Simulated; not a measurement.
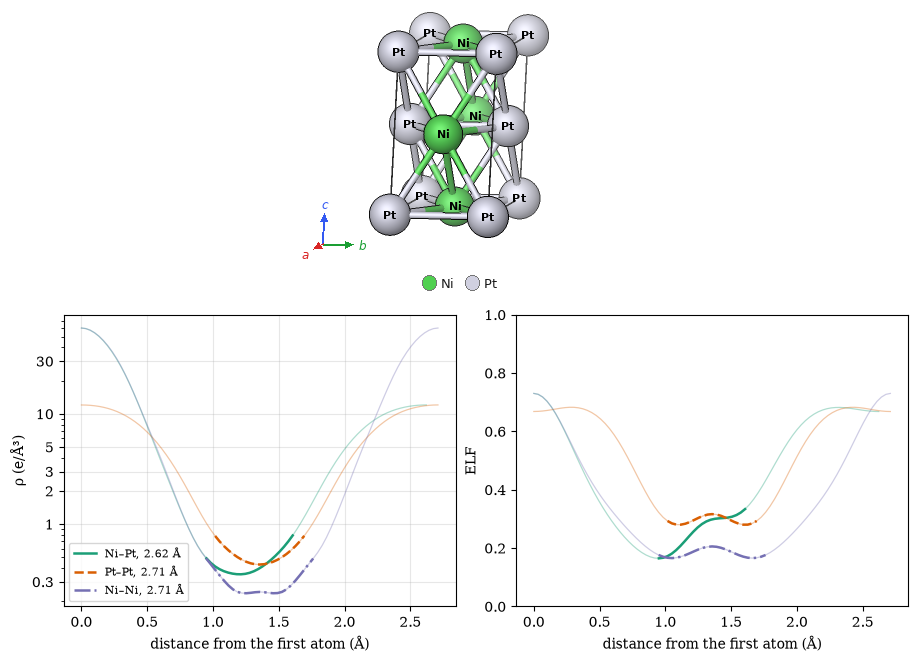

Figure 1: NiPt. Valence electron density and electron localisation function along straight lines between neighbouring atoms. Thin, pale parts lie inside the atomic spheres. The structure is drawn too.

Space group P4/mmm; a structure from a database of computed crystals, not necessarily the ambient phase; the program warned that a starting moment wasn't kept; with non-collinear spins.

These are results of DFT, LDA, PAW with the program's default frozen-core files, scalar-relativistic, not measurements.

Core electrons are frozen (PAW), and the valence fields are smoothed inside the atomic spheres.

Q: Compare the contacts.

A: Ni–Pt (2.62 Å): the density is about 0.37 e/Å³ at the midpoint; the ELF is about 0.30 at the midpoint; no localised pair shows between them.
Pt–Pt (2.71 Å): the density is about 0.43 e/Å³ at the midpoint; the ELF is about 0.30 at the midpoint; no localised pair shows between them.
Ni–Ni (2.71 Å): ρ at the midpoint is about 0.24 e/Å³; the ELF is about 0.20 at the midpoint (no shared electron pair shows on this line).

Timing: the run behind this (4 atoms in its input) took 60 s of wall time on 2 threads of Intel Xeon Platinum 8488C (Sapphire Rapids), with a peak memory of 0.85 GiB. Launch command: `dft run input.yaml --threads 2 --pin off --max-ram 6144MiB --backend cpu --events-out ev --progress --plain --runs-dir out`. The host was shared, and the program was a development build.
